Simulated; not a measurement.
## Run report: BeSe, single-point calculation

The run: single-point calculation of BeSe (2 atoms in the cell). Method and program: DFT r2SCAN, scalar-relativistic, plane waves, PAW, no spin polarisation.

The structure derives from an entry of the Crystallography Open Database. It belongs to a series of runs on one base structure; here: strain -0.030 along x and y, +0.000 along z, atoms carried along. Figures and captions count atoms from 1; the log counts them from 0 in places.

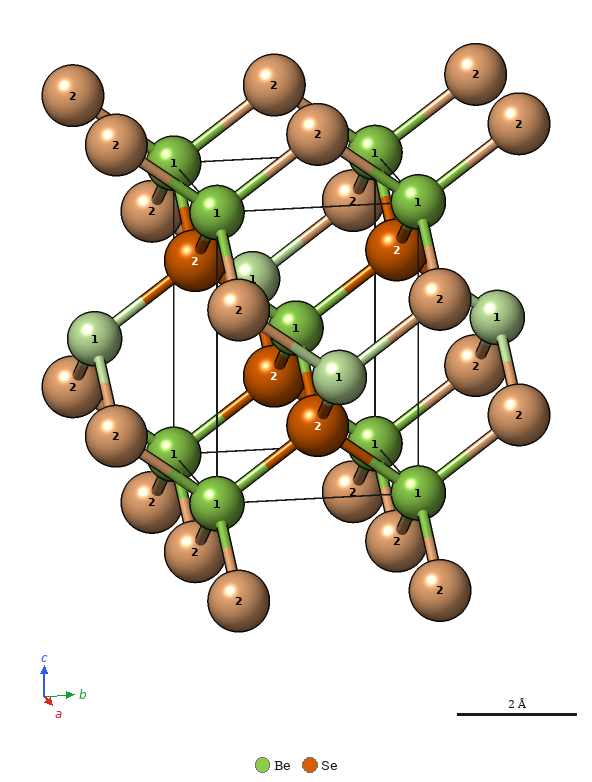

The input geometry (ball-and-stick view of the cell 2 times as large as that of the calculation, set on its symmetry axes, seen slightly off an axis; neighbours outside the cell are drawn fainter; atoms are numbered from 1 in the order of the input). Near neighbours in the crystal (not all of them lie inside the picture): Be has 4 Se at 2.15 Å; Se has 4 Be at 2.15 Å.

## Input file
```yaml
crystal:
  lattice:
    - [0.0, 2.45895, 2.535]
    - [2.45895, 0.0, 2.535]
    - [2.45895, 2.45895, 0.0]
  atoms:
    - { symbol: Be, position: [0.0, 0.0, 0.0] }
    - { symbol: Se, position: [0.75, 0.75, 0.75] }
basis:
  ecutwfc: 500
kpoints:
  mp_grid: { grid: [8, 8, 8] }
hamiltonian:
  xc: r2scan
scf:
  occupations: { method: gaussian, width: 0.05 }
output:
  forces: true
  stress: true
  eigenvalues: true
```

Hardware: 1 thread of an Arm (aarch64) CPU, shared host.

Run as:
```bash
dft run input.yaml --threads 1 --pin off --max-ram 1228MiB --backend cpu --events-out ev --progress --plain --runs-dir out
```

## The program's output
```
Engine: dft, aarch64-unknown-linux-gnu
Pseudopotentials: kind: paw
Pseudopotential: Be, paw, valence charge 2, recommended cutoff 500 eV (meta_gga), Be.paw
Pseudopotential: Se, paw, valence charge 16, recommended cutoff 500 eV (meta_gga), Se.paw
Functional definition: r2SCAN
  parameter k0 = 0.174
  parameter k1 = 0.065
  parameter a1 = 4.9479
  exchange = r2scan_x(k0 = k0, k1 = k1, a1 = a1)
  correlation = r2scan_c
Crystal: 2 atoms, lattice volume = 30.655 Å³
Basis set: ecut = 500 eV, 789 PW (Γ), exchange–correlation on 108×108×108 points (64 copies of the dense FFT grid, shifted against one another)
Bands: 13, of which v1, the nominal top of the filled ones, is band 9 counted from 1 (8 counted from 0)
Symmetry: 8 space group operations
Space group: I-4m2 (ITA 119), of the structure as read, at distance tolerance 3.1e-5 Å
k-points: 59 of 512 (time reversal used)
Non-local potential: Be, projectors of the file, l = 0: 2, l = 1: 2, l = 2: 1
Non-local potential: Se, projectors of the file, l = 0: 2, l = 1: 2, l = 2: 3, l = 3: 1
PAW form: soft (Blöchl's): semilocal exchange-correlation on the pseudo side does not see the compensation charge
PAW frozen core: Be, regenerated for the run's functional (the file was generated under x = pbe(κ = 0.804, μ = 0.2195149727645171), c = pbe(β = 0.06672455060314922))
PAW frozen core: Se, regenerated for the run's functional (the file was generated under x = pbe(κ = 0.804, μ = 0.2195149727645171), c = pbe(β = 0.06672455060314922))
PAW one-centre angular grid: Be, 302 points (default); XC on 255 of its mesh's 2635 points in the sphere
PAW one-centre angular grid: Se, 590 points (default); XC on 160 Gauss nodes
Initial density: superposition of atomic densities (neutral atoms: chi_scale 0, normalization atom), corrected by the library's trained network
Initial wavefunctions: pseudopotential atomic-orbital guess
Functional: x = r2scan, c = r2scan; τ floored in thin density (d = 2e-4 eV/Å³)
SCF iter   1: F=—  HF=-5573.153477 eV  |F-HF|=—  |Δ(HF+E_count)|=         —  Δρ=5.51e-3  dr2=1.33e-2  dr2_τ=3.35e-2  ethr=1.77e-3  ⟨swp⟩=5.5  Hψ=4623  notcnv=0
preconditioner: auto → none  [insulator: Δε(μ)=2.657 eV  Ē_g=13.680 eV  σ=0.050 eV  W_gap=1.00  n_scr=10 (ndim 8)  ℏωp=19.0 eV  f_vac=0.005  D(μ)=0.00/eV (n_scr^D=0)  ε∞_Penn≈2.9]
SCF iter   2: F=—  HF=-5573.212941 eV  |F-HF|=—  |Δ(HF+E_count)|=   5.95e-2  Δρ=2.37e-3  dr2=1.38e-3  dr2_τ=8.38e-5  ethr=7.39e-5  ⟨swp⟩=3.0  Hψ=2006  notcnv=0
SCF iter   3: F=—  HF=-5573.213528 eV  |F-HF|=—  |Δ(HF+E_count)|=   5.87e-4  Δρ=8.50e-4  dr2=1.38e-4  dr2_τ=4.91e-6  ethr=7.69e-6  ⟨swp⟩=2.9  Hψ=1280  notcnv=0
SCF iter   4: F=—  HF=-5573.213603 eV  |F-HF|=—  |Δ(HF+E_count)|=   7.49e-5  Δρ=1.66e-4  dr2=4.54e-6  dr2_τ=1.32e-7  ethr=7.69e-7  ⟨swp⟩=2.0  Hψ=998  notcnv=0
SCF iter   5: F=—  HF=-5573.213604 eV  |F-HF|=—  |Δ(HF+E_count)|=   1.89e-6  Δρ=2.55e-5  dr2=1.83e-7  dr2_τ=3.79e-9  ethr=2.52e-8  ⟨swp⟩=2.1  Hψ=937  notcnv=0
SCF iter   6: F=-5573.213605 eV  HF=-5573.213605 eV  |F-HF|=2.18e-8  |Δ(HF+E_count)|=   1.62e-7  Δρ=8.27e-6  dr2=1.56e-8  dr2_τ=3.09e-10  ethr=5.56e-10  ⟨swp⟩=5.0  Hψ=3334  notcnv=0
SCF 1 converged in 6 iterations: F = -5573.213605 eV  dr2 = 1.56e-8
  greatest PAW one-centre occupation: 1.000 electrons in one spin orbital (limit 2), on the Se atom at site 1 (counted from 0), in its partial waves of l = 2
```

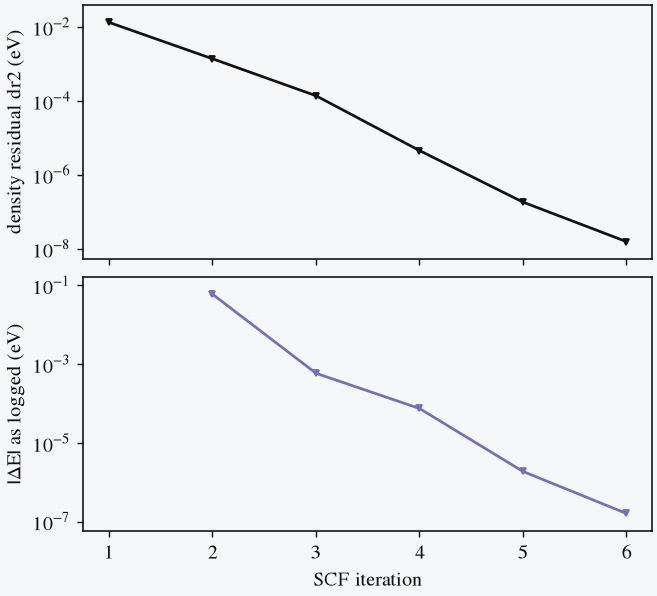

Convergence of the self-consistent field: density residual dr2 and size of the energy change against the SCF iteration. The residual falls at every step.

```
SCF converged after 6 iterations
Free energy (F): -5573.213605 eV
Harris-Foulkes:  -5573.213605 eV  (|F-HF|=2.18e-8)
Internal energy: -5573.213605 eV  (E = F + TS)
E sigma→0 (E₀):  -5573.213605 eV
Fermi energy:    9.605113 eV
--- Per-component energies (eV) ---
  E_band       = -375.311177
  E_kinetic    = 142.947093
  E_local      = -2423.326224  (includes V_loc(G=0)·N_el)
  E_nonlocal   = -591.981067
  E_hartree    = 1207.016292
  E_xc         = -119.073708
  E_vxc        = -130.420447  (∫ρ·V_xc dr)
  E_paw        = -1985.034347  (= ΣΔE_a)
  E_vpaw       = 207.387536  (= ΣTr[D̂ρ^β])
  E_aug_tail   = -0.000195  (compensation charges beyond the density's cutoff)
  E_vtau       = 6.052591  (kinetic-family band-sum trace: ∫τ·v_τ [+ j·A + Jᵃ·Aᵃ] dr)
  E_ewald      = -1801.984651
  E_core_change = -1.776797  (= ΣΔE_core)
  E_smearing   = -0.000000  (= −TS)
  E_closure    = 0.000000  (closes the sum)
  Σ components = -5573.213605   (vs F -5573.213605, Δ=0.00e0)
--- Forces (eV/Å), atoms counted from 1 ---
  atom   1  Be    -0.00000000    -0.00000000     0.00000000
  atom   2  Se    -0.00000000     0.00000000    -0.00000000
  max |Σ_I F_I| component: 2.22e-16 eV/Å
--- Stress (GPa, compression-positive) ---
       12.378941       0.000000       0.000000
        0.000000      12.378941       0.000000
       -0.000000       0.000000       9.479769
  P = ⅓ Tr σ = 11.4126 GPa (114.126 kbar)
--- Band table (eV; the first three rows and the last of 59) ---
  k-point 0: bands = ["-39.4074", "-39.4074", "-39.4035", "-39.3977", "-39.3923", "-6.9047", "8.0530", "8.2516", "8.2516", "13.7204", "13.7204", "13.7741", "14.1690"]
  k-point 1: bands = ["-39.4073", "-39.4072", "-39.4032", "-39.3976", "-39.3923", "-6.7169", "6.7300", "7.8514", "8.0189", "13.7088", "14.1407", "14.1787", "15.6719"]
  k-point 2: bands = ["-39.4069", "-39.4067", "-39.4026", "-39.3974", "-39.3923", "-6.1990", "4.3308", "7.3213", "7.5671", "13.6053", "14.7351", "14.8120", "18.0634"]
  k-point 58: bands = ["-39.4044", "-39.4044", "-39.4039", "-39.3984", "-39.3911", "-4.7045", "2.2005", "5.2364", "5.2364", "11.2199", "12.9809", "21.8453", "21.8453"]
```

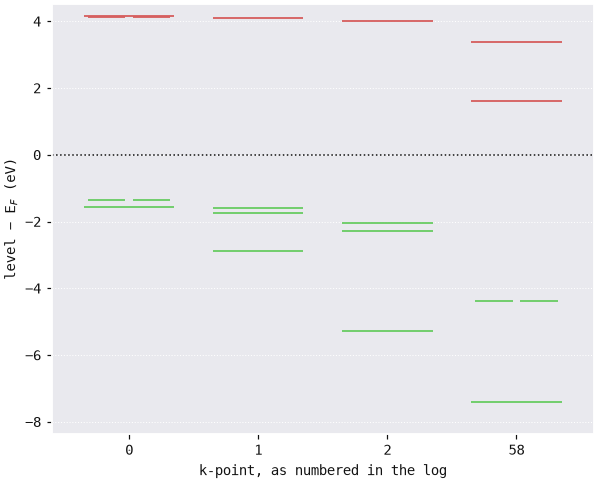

Kohn–Sham levels near the Fermi level (dotted) at the few k-points that the log prints; levels within 0.02 eV of each other stand side by side. Among these points the highest filled and lowest empty levels are 2.97 eV apart; the gap on the full mesh, 2.71 eV, has an edge at a point that isn't printed.

## Results in brief

- outcome: converged
- space group (tolerance 0.01 Å): I-4m2 (119)
- electrons treated: 18
- free energy: −5573.2136 eV
- Fermi energy: 9.605 eV
- gap on the k-point mesh: 2.71 eV
- pressure: 11.41 GPa
- largest force (length of the vector): under 0.001 eV/Å
- wall time: 6.3 s
- peak memory: 0.38 GiB

The cell is under a pressure of 11.4 GPa at this level, so it is not at its equilibrium volume.
